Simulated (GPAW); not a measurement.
# Optical spectrum of SiO2 (Quartz), level by level

How far do the settings move the optical read-outs of SiO2 (Quartz)?

Method: DFT, PBE, plane-wave PAW (GPAW data sets), scalar-relativistic, RPA, optical limit, in GPAW 26.7.0.

## (1) Starting point

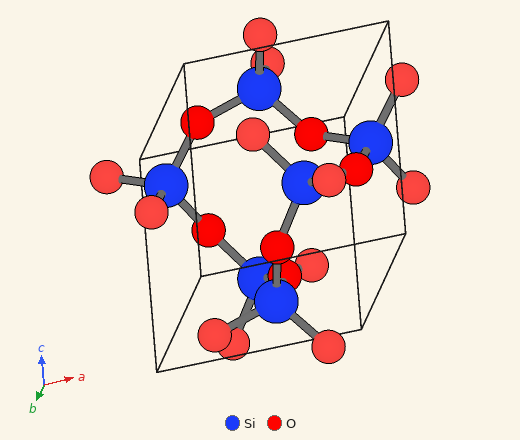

Start, viewed from a free direction; silicon blue, oxygen red. Some periodic images of atoms are drawn too.

## (2) Ground state

The self-consistent density comes first; it also tells whether there is a gap, which decides the occupations and the need for a Drude term.

This step: DFT, PBE, plane-wave PAW (GPAW data sets), scalar-relativistic, ground state (GPAW 26.7.0).

Contents of gs.py:

```python
from ase import Atoms
from ase.dft.bandgap import bandgap
from gpaw import GPAW, PW, FermiDirac

atoms = Atoms(['Si', 'Si', 'Si', 'O', 'O', 'O', 'O', 'O', 'O'],
              cell=[[4.915800000000, 0.000000000000, 0.000000000000],
                    [-2.457900000000, 4.257207679900, 0.000000000000],
                    [0.000000000000, 0.000000000000, 5.409100000000]],
              scaled_positions=[[0.469700000000, 0.469700000000, 0.000000000000],
                                [0.000000000000, 0.530300000000, 0.666666666700],
                                [0.530300000000, 0.000000000000, 0.333333333300],
                                [0.853800000000, 0.268000000000, 0.452333333300],
                                [0.732000000000, 0.585800000000, 0.785666666700],
                                [0.414200000000, 0.146200000000, 0.119000000000],
                                [0.268000000000, 0.853800000000, 0.547666666700],
                                [0.585800000000, 0.732000000000, 0.214333333300],
                                [0.146200000000, 0.414200000000, 0.881000000000]],
              pbc=[True, True, True])
atoms.calc = GPAW(mode=PW(550), xc='PBE', kpts={'size': (6, 6, 5), 'gamma': True},
                  occupations=FermiDirac(0.05), maxiter=150, txt='gs.txt')
print('energy (eV)', atoms.get_potential_energy())
print('Fermi level (eV)', atoms.calc.get_fermi_level())
print('valence electrons', atoms.calc.get_number_of_electrons())
print('gap (eV)', bandgap(atoms.calc, output=None)[0])
print('direct gap (eV)', bandgap(atoms.calc, direct=True, output=None)[0])
atoms.calc.write('gs.gpw')
```

Run with:

```
$ OMP_NUM_THREADS=1 python gs.py
```

Numbers of over 12 decimals in the logs are rounded to 6 here.

Output:

```text
__  _  _
 | _ |_)|_||  |
 |__||  | ||/\| - 26.7.0

Versions:
  Python: 3.12.14
  ASE:    3.29.0
  Numpy:  2.5.5
  Scipy:  1.18.1
  Libxc:  7.0.0

Input parameters:
  mode=PW(ecut=550.0),
  kpts=MonkhorstPack(size=(6, 6, 5), gamma=True),
  maxiter=150,
  occupations=Occupations(name='fermi-dirac', width=0.05, fixmagmom=False),
  xc=XC(name='PBE')

Diagonalizing LCAO Hamiltonian
Converting LCAO to pw mode

[...]
|         31 |        13.644 |     0.000 |
|         32 |        14.525 |     0.000 |

Gap: 6.017 eV
Transition (v -> c):
  (s=0, k=36, n=23, [0.33, 0.33, 0.00]) -> (s=0, k=0, n=24, [0.00, 0.00, 0.00])
Direct/indirect transitions are different
Direct gap: 6.335 eV
Transition at: (s=0, k=0, n=23, [0.00, 0.00, 0.00])

--- standard output ---
energy (eV) -70.347769
Fermi level (eV) 2.684030
valence electrons 48.0
gap (eV) 6.017440
direct gap (eV) 6.334988
[key lines of the parts left out:]
Converged in 9 steps
Free energy:     -70.347769
dipole moment: (-5.236224, -9.069405, -11.523556)  # |e|*Ang
```

The job ended after 1.8 min (1 thread of Arm Neoverse V1, shared host; peak memory 0.31 GiB).

This step gave:

```
energy                 : -70.3478 eV
Fermi energy           : 2.684 eV
gap on the k-mesh      : 6.017 eV
direct gap on the mesh : 6.335 eV
electrons              : 48
```

There is a gap, 6.02 eV on this mesh (points off the mesh can give less), so no carriers' term is needed.

## (3) Bands for the response

The response needs many more empty bands than the density does.

This step: DFT, PBE, plane-wave PAW (GPAW data sets), scalar-relativistic, bands at fixed density (GPAW 26.7.0).

Contents of nscf.py:

```python
from ase.dft.bandgap import bandgap
from gpaw import GPAW, FermiDirac

calc = GPAW('gs.gpw').fixed_density(kpts={'size': (6, 6, 5), 'gamma': True}, nbands=72, convergence={'bands': 66},
                                    occupations=FermiDirac(0.001), txt='nscf.txt')
print('gap (eV)', bandgap(calc, output=None)[0])
print('direct gap (eV)', bandgap(calc, direct=True, output=None)[0])
print('top band over the Fermi level (eV)', min(calc.get_eigenvalues(kpt=k)[65] for k in range(len(calc.get_ibz_k_points()))) - calc.get_fermi_level())
calc.write('full.gpw', mode='all')
```

Run with:

```
$ OMP_NUM_THREADS=1 python nscf.py
```

Output:

```text
Diagonalizing LCAO Hamiltonian
Converting LCAO to pw mode
convergence criteria:
- Maximum integral of absolute [eigenst]ate change: 4e-08 eV^2 / valence electron
maximum number of iterations: 150

SCF iterations
|iter     |      energy | eigst |  dens |
|iter:   1||             | +3.31 |       |
|iter:   2||             | +2.13 |       |
|iter:   3||             | +1.09 |       |
[...]
|iter:  18||             | -6.66 |       |
|iter:  19||             | -7.07 |       |
|iter:  20||             | -7.41c|       |
SCF steps: 20
  __  _  _
 | _ |_)|_||  |
 |__||  | ||/\| - 26.7.0

Versions:
  Python: 3.12.14
  ASE:    3.29.0
  Numpy:  2.5.5
  Scipy:  1.18.1
  Libxc:  7.0.0

Input parameters:
  mode=PW(ecut=550.0),
  convergence={'bands': 66},
  gpts=array([27, 27, 30]),
  kpts=MonkhorstPack(size=(6, 6, 5), gamma=True),
  maxiter=150,
  nbands=72,
  occupations=Occupations(name='fermi-dirac', width=0.001, fixmagmom=False),
  parallel={},
  xc=XC(name='PBE')

--- standard output ---
gap (eV) 6.017440
direct gap (eV) 6.334988
top band over the Fermi level (eV) 26.298507
```

Wall time 8.4 min (1 thread); peak memory 0.46 GiB.

## (4) Dielectric function, RPA

Local fields let the induced charge screen the field inside the cell, which as a rule lowers ε, most along directions where the density is uneven.

This step: DFT, PBE, plane-wave PAW (GPAW data sets), scalar-relativistic, RPA, optical limit (GPAW 26.7.0).

Contents of df.py:

```python
from gpaw.response.df import DielectricFunction

df = DielectricFunction('full.gpw', frequencies={'type': 'nonlinear', 'domega0': 0.03, 'omega2': 8},
                        ecut=50,
                        eta=0.12,
                        nbands=66,
                        txt='df.txt')
for direction in ['x', 'z']:
    df.get_dielectric_function(xc='RPA', direction=direction, filename=f'df_{direction}.csv')
```

Run with:

```
$ OMP_NUM_THREADS=1 python df.py
```

Output:

```text
Using integrator: PointIntegrator
NonLinearFrequencyDescriptor(from 0.000 to 48.709 eV, 462 points)
Nonperiodic BCs:  [False False False]
Using integrator: PointIntegrator
NonLinearFrequencyDescriptor(from 0.000 to 48.709 eV, 462 points)
Nonperiodic BCs:  [False False False]

Calculating chi0 body with:
    Ground state adapter containing:
    Number of spins: 1
    Number of kpoints: 180
    Number of irreducible kpoints: 55
    Number of completely occupied states: 24
    Number of partially occupied states: 24

    Linear response parametrization:
    q_c: [0.0, 0.0, 0.0]
[...]
Calculating chi0 optical extensions with:
    Ground state adapter containing:
    Number of spins: 1
    Number of kpoints: 180
    Number of irreducible kpoints: 55
    Number of completely occupied states: 24
    Number of partially occupied states: 24

    Linear response parametrization:
    Number of frequency points: 462
    Planewave cutoff: 50.0
    Number of bands: 66
    Number of planewaves: 85
    Broadening (eta): 0.12
Integrating chi0 head and wings.

Symmetries of q_c:
    Direct symmetries (Uq -> q): 2
    Indirect symmetries (TUq -> q): 2
In total 4 allowed symmetries.

55 groups of equivalent kpoints. 69.444444% reduction.

Integral kind: spectral function wings
```

Wall time 57 s (1 thread); peak memory 0.39 GiB.

This step gave:

| Item | Value |
| --- | --- |
| electronic dielectric constant ε∞, mean over x, y and z (by symmetry where fewer were run) | 2.319 |

The Im ε has structure finer than the step of the table below, so its rows give means over 1 eV, whole bins alone (the curve runs from 0 to 14.0 eV). Peaks (eV: height): E ∥ x 10.4: 3.02; E ∥ z 9.7: 3.08.

Sum at mesh points, not converged in k; values under the direct gap are tails of Lorentzian lines. The Im ε by photon energy; means over each step:

```tsv
photon energy (eV)	E ∥ x	E ∥ z
1	0.00198	0.00206
2	0.00416	0.00435
3	0.00685	0.00716
4	0.0105	0.0110
5	0.0163	0.0172
6	0.0283	0.0293
7	0.0908	0.0908
8	0.556	0.578
9	1.29	1.60
10	2.58	2.72
11	2.38	2.11
12	1.85	1.92
13	1.88	1.90
```

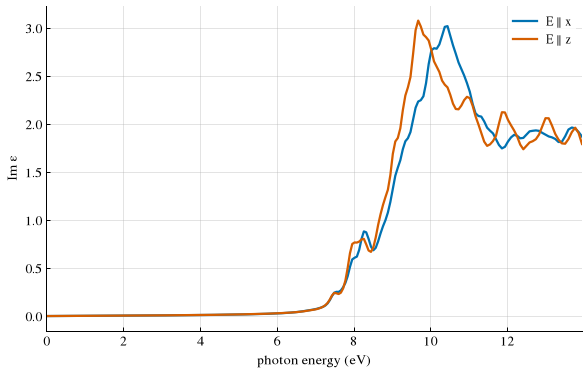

Im ε, plotted against photon energy.

## (5) Scissors of 2 eV

The gap is opened by hand; the transitions move up and the static response falls.

df.py: that of step 4 with these lines changed.

```diff
@@ -6,2 +6,3 @@
                         nbands=66,
+                        eshift=2,
                         txt='df.txt')
```

Run with:

```
$ OMP_NUM_THREADS=1 python df.py
```

Output:

```text
Using integrator: PointIntegrator
NonLinearFrequencyDescriptor(from 0.000 to 48.709 eV, 462 points)
Nonperiodic BCs:  [False False False]
Using integrator: PointIntegrator
NonLinearFrequencyDescriptor(from 0.000 to 48.709 eV, 462 points)
Nonperiodic BCs:  [False False False]

Calculating chi0 body with:
    Ground state adapter containing:
    Number of spins: 1
    Number of kpoints: 180
    Number of irreducible kpoints: 55
    Number of completely occupied states: 24
    Number of partially occupied states: 24

    Linear response parametrization:
    q_c: [0.0, 0.0, 0.0]
[...]
Calculating chi0 optical extensions with:
    Ground state adapter containing:
    Number of spins: 1
    Number of kpoints: 180
    Number of irreducible kpoints: 55
    Number of completely occupied states: 24
    Number of partially occupied states: 24

    Linear response parametrization:
    Number of frequency points: 462
    Planewave cutoff: 50.0
    Number of bands: 66
    Number of planewaves: 85
    Broadening (eta): 0.12
Integrating chi0 head and wings.

Symmetries of q_c:
    Direct symmetries (Uq -> q): 2
    Indirect symmetries (TUq -> q): 2
In total 4 allowed symmetries.

55 groups of equivalent kpoints. 69.444444% reduction.

Integral kind: spectral function wings
```

The job ended after 57 s (1 thread; peak memory 0.39 GiB).

Numbers from this step:

```
electronic dielectric constant ε∞, mean over x, y and z (by symmetry where fewer were run) : 2.154
```

The Im ε, E ∥ x has structure finer than the step of the table below, so its rows give means over 1 eV, whole bins alone (the curve runs from 0 to 14.0 eV). Peaks (eV: height): base run 10.4: 3.02; scissors of 2 eV 12.4: 3.04.

The runs together, line E ∥ x. The Im ε, E ∥ x by photon energy; means over each step:

```tsv
photon energy (eV)	base run	scissors of 2 eV
1	0.00198	0.00122
2	0.00416	0.00252
3	0.00685	0.00401
4	0.0105	0.00583
5	0.0163	0.00824
6	0.0283	0.0117
7	0.0908	0.0173
8	0.556	0.0292
9	1.29	0.0917
10	2.58	0.557
11	2.38	1.29
12	1.85	2.58
13	1.88	2.39
```

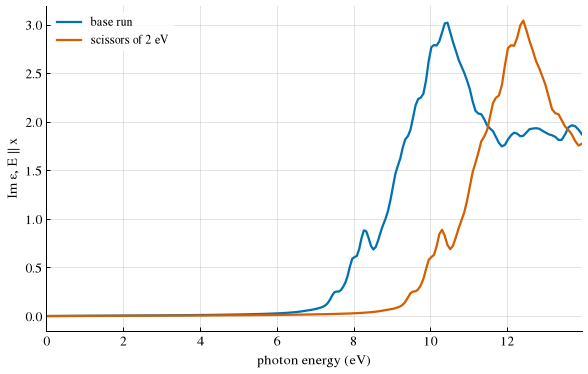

Im ε, E ∥ x, plotted against photon energy.

ε∞ goes from 2.32 to 2.15, at about the same cost with the bands' step included (this step alone took 57 s, against 57 s).

## (6) Scissors of 3 eV

df.py: that of step 5 with these lines changed.

```diff
@@ -6,3 +6,3 @@
                         nbands=66,
-                        eshift=2,
+                        eshift=3,
                         txt='df.txt')
```

Run with:

```
$ OMP_NUM_THREADS=1 python df.py
```

Output:

```text
Using integrator: PointIntegrator
NonLinearFrequencyDescriptor(from 0.000 to 48.709 eV, 462 points)
Nonperiodic BCs:  [False False False]
Using integrator: PointIntegrator
NonLinearFrequencyDescriptor(from 0.000 to 48.709 eV, 462 points)
Nonperiodic BCs:  [False False False]

Calculating chi0 body with:
    Ground state adapter containing:
    Number of spins: 1
    Number of kpoints: 180
    Number of irreducible kpoints: 55
    Number of completely occupied states: 24
    Number of partially occupied states: 24

    Linear response parametrization:
    q_c: [0.0, 0.0, 0.0]
[...]
Calculating chi0 optical extensions with:
    Ground state adapter containing:
    Number of spins: 1
    Number of kpoints: 180
    Number of irreducible kpoints: 55
    Number of completely occupied states: 24
    Number of partially occupied states: 24

    Linear response parametrization:
    Number of frequency points: 462
    Planewave cutoff: 50.0
    Number of bands: 66
    Number of planewaves: 85
    Broadening (eta): 0.12
Integrating chi0 head and wings.

Symmetries of q_c:
    Direct symmetries (Uq -> q): 2
    Indirect symmetries (TUq -> q): 2
In total 4 allowed symmetries.

55 groups of equivalent kpoints. 69.444444% reduction.

Integral kind: spectral function wings
```

Run time: 57 s. Hardware: 1 thread; peak memory 0.39 GiB.

This step gave:

```
electronic dielectric constant ε∞, mean over x, y and z (by symmetry where fewer were run) : 2.087
```

The Im ε, E ∥ x has structure finer than the step of the table below, so its rows give means over 1 eV, whole bins alone (the curve runs from 0 to 14.0 eV). Peaks (eV: height): base run 10.4: 3.02; scissors of 3 eV 13.4: 3.04.

The runs together, line E ∥ x. The Im ε, E ∥ x by photon energy; means over each step:

```tsv
photon energy (eV)	base run	scissors of 3 eV
1	0.00198	9.9e-4
2	0.00416	0.00203
3	0.00685	0.00320
4	0.0105	0.00458
5	0.0163	0.00632
6	0.0283	0.00867
7	0.0908	0.0121
8	0.556	0.0177
9	1.29	0.0295
10	2.58	0.0921
11	2.38	0.557
12	1.85	1.29
13	1.88	2.59
```

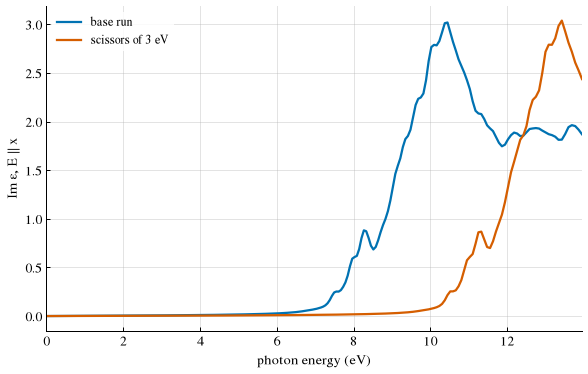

Im ε, E ∥ x, plotted against photon energy.

ε∞ goes from 2.32 to 2.09, at about the same cost with the bands' step included (this step alone took 57 s, against 57 s).

## (7) ALDA kernel

ALDA on top of RPA lets exchange and correlation respond too.

This step: DFT, PBE, plane-wave PAW (GPAW data sets), scalar-relativistic, linear-response TDDFT with the ALDA kernel, optical limit (GPAW 26.7.0).

Contents of df.py:

```python
from gpaw.response.df import DielectricFunction

df = DielectricFunction('full.gpw', frequencies={'type': 'nonlinear', 'domega0': 0.03, 'omega2': 8},
                        ecut=50,
                        eta=0.12,
                        nbands=66,
                        txt='df.txt')
for direction in ['x', 'z']:
    df.get_dielectric_function(xc='ALDA', direction=direction, filename=f'df_{direction}.csv')
```

Run with:

```
$ OMP_NUM_THREADS=1 python df.py
```

Output:

```text
Using integrator: PointIntegrator
NonLinearFrequencyDescriptor(from 0.000 to 48.709 eV, 462 points)
Nonperiodic BCs:  [False False False]
Using integrator: PointIntegrator
NonLinearFrequencyDescriptor(from 0.000 to 48.709 eV, 462 points)
Nonperiodic BCs:  [False False False]

Calculating chi0 body with:
    Ground state adapter containing:
    Number of spins: 1
    Number of kpoints: 180
    Number of irreducible kpoints: 55
    Number of completely occupied states: 24
    Number of partially occupied states: 24

    Linear response parametrization:
    q_c: [0.0, 0.0, 0.0]
[...]
Calculating chi0 optical extensions with:
    Ground state adapter containing:
    Number of spins: 1
    Number of kpoints: 180
    Number of irreducible kpoints: 55
    Number of completely occupied states: 24
    Number of partially occupied states: 24

    Linear response parametrization:
    Number of frequency points: 462
    Planewave cutoff: 50.0
    Number of bands: 66
    Number of planewaves: 85
    Broadening (eta): 0.12
Integrating chi0 head and wings.

Symmetries of q_c:
    Direct symmetries (Uq -> q): 2
    Indirect symmetries (TUq -> q): 2
In total 4 allowed symmetries.

55 groups of equivalent kpoints. 69.444444% reduction.

Integral kind: spectral function wings
```

Run time: 72 s. Hardware: 1 thread; peak memory 0.75 GiB.

This step gave:

- electronic dielectric constant ε∞, mean over x, y and z (by symmetry where fewer were run): 2.374

The Im ε, E ∥ x has structure finer than the step of the table below, so its rows give means over 1 eV, whole bins alone (the curve runs from 0 to 14.0 eV). Peaks (eV: height): base run 10.4: 3.02; ALDA kernel 10.4: 3.13.

The runs together, line E ∥ x. Im ε, E ∥ x against photon energy; means over each step:

```tsv
photon energy (eV)	base run	ALDA kernel
1	0.00198	0.00208
2	0.00416	0.00438
3	0.00685	0.00720
4	0.0105	0.0111
5	0.0163	0.0171
6	0.0283	0.0297
7	0.0908	0.0942
8	0.556	0.577
9	1.29	1.36
10	2.58	2.71
11	2.38	2.41
12	1.85	2.03
13	1.88	2.07
```

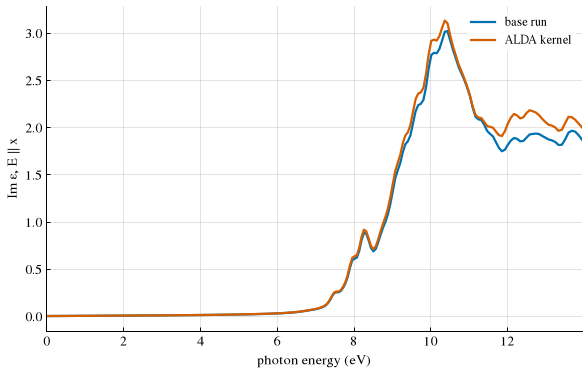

Im ε, E ∥ x against photon energy.

ε∞ goes from 2.32 to 2.37, at about the same cost with the bands' step included (this step alone took 72 s, against 57 s).

## (8) ALDA kernel with scissors of 0.5 eV

df.py: that of step 7 with these lines changed.

```diff
@@ -6,2 +6,3 @@
                         nbands=66,
+                        eshift=0.5,
                         txt='df.txt')
```

Run with:

```
$ OMP_NUM_THREADS=1 python df.py
```

Output:

```text
Using integrator: PointIntegrator
NonLinearFrequencyDescriptor(from 0.000 to 48.709 eV, 462 points)
Nonperiodic BCs:  [False False False]
Using integrator: PointIntegrator
NonLinearFrequencyDescriptor(from 0.000 to 48.709 eV, 462 points)
Nonperiodic BCs:  [False False False]

Calculating chi0 body with:
    Ground state adapter containing:
    Number of spins: 1
    Number of kpoints: 180
    Number of irreducible kpoints: 55
    Number of completely occupied states: 24
    Number of partially occupied states: 24

    Linear response parametrization:
    q_c: [0.0, 0.0, 0.0]
[...]
Calculating chi0 optical extensions with:
    Ground state adapter containing:
    Number of spins: 1
    Number of kpoints: 180
    Number of irreducible kpoints: 55
    Number of completely occupied states: 24
    Number of partially occupied states: 24

    Linear response parametrization:
    Number of frequency points: 462
    Planewave cutoff: 50.0
    Number of bands: 66
    Number of planewaves: 85
    Broadening (eta): 0.12
Integrating chi0 head and wings.

Symmetries of q_c:
    Direct symmetries (Uq -> q): 2
    Indirect symmetries (TUq -> q): 2
In total 4 allowed symmetries.

55 groups of equivalent kpoints. 69.444444% reduction.

Integral kind: spectral function wings
```

Wall time 72 s (1 thread); peak memory 0.75 GiB.

Numbers from this step:

| Quantity | Value |
| --- | --- |
| electronic dielectric constant ε∞, mean over x, y and z (by symmetry where fewer were run) | 2.325 |

(Continued in part 2 of 2.)

[Machine, clock and banner lines and Python warnings are left out of the logs.]

[Logs are printed without paths, hosts, clocks, repeated set-up lines and the standing remarks that a program may print on its own settings, such as how far it seeks lower states.]

[Hosts, paths, dates, database ids (printed as entryN), source tags and the programs' standing remarks are cut or masked in the printed files.]
